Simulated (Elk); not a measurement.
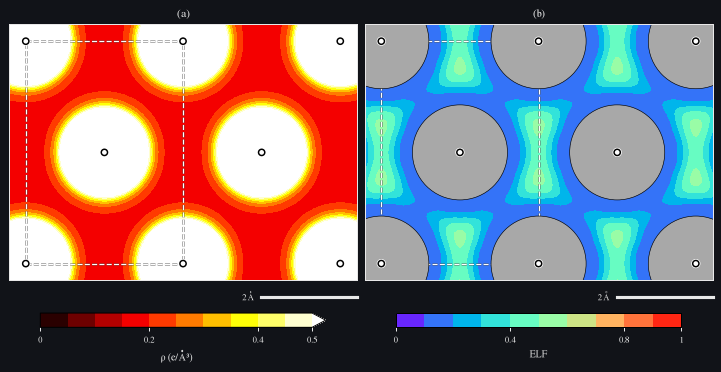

The picture shows: Ti. (a) electron density; (b) electron localisation function on the (011) plane of the conventional cell. Circles mark the nuclei in the plane (Ti). Grey discs cover the atomic cores in the ELF map.

Space group Im-3m.

Method: Elk Kohn-Sham DFT of a periodic cell, LDA, APW+lo in Elk.

The calculation treats all electrons.

```
Ti
1.0
     3.28200    0.00000    0.00000
     0.00000    3.28200    0.00000
     0.00000    0.00000    3.28200
Ti
2
Direct
  0.00000 0.00000 0.00000
  0.50000 0.50000 0.50000
```

> What does the map show?

The section cuts through Ti sites. Ti–Ti (2.84 Å): ρ at the midpoint is about 0.19 e/Å³; the ELF is about 0.20 at the midpoint (no localised pair shows between them). Between the atoms the lowest density in this plane is 0.17 e/Å³.

The LDA band structure behind this took 5.4 s on 4 threads of Arm Neoverse V1. The command was `OMP_NUM_THREADS=4 elk`. The host was shared with other jobs.
